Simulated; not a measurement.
# EuAg₄Sb₂: which moments are parallel?

EuAg₄Sb₂ (space group R3̄m, No. 166). Collinear spins, PBEsol+U. Arrows show the moments; their direction in space is only a way to draw them. Other atoms are drawn small. Thin lines mark a cell that repeats in the calculation.

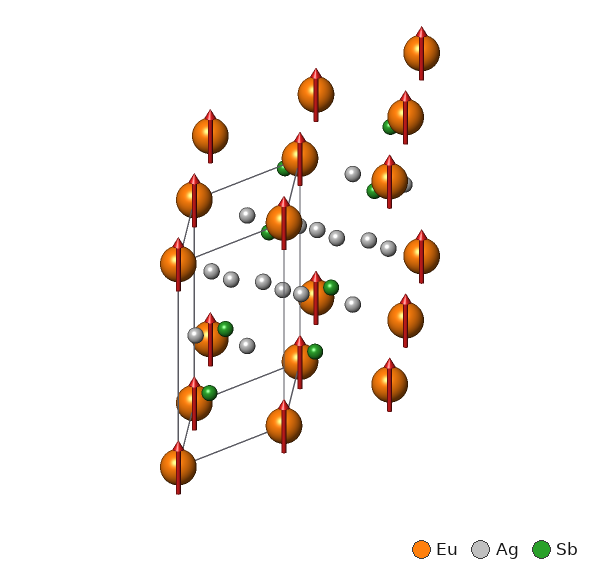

The Eu atoms carry 6.95 μB each, as the program attributes them to the atoms. The cell that ran holds one such atom, so the moments of all Eu atoms are parallel by construction. Whether this order is the lowest in energy takes runs of other orders to tell.

Measured cost: 1.9 min on 4 threads of Intel Xeon Platinum 8375C at 2.90GHz (Ice Lake), shared host (SCF, PBEsol+U, spin-polarised, EuAg4Sb2, 7 atoms, k-mesh 12×12×12, cutoff 420 eV).
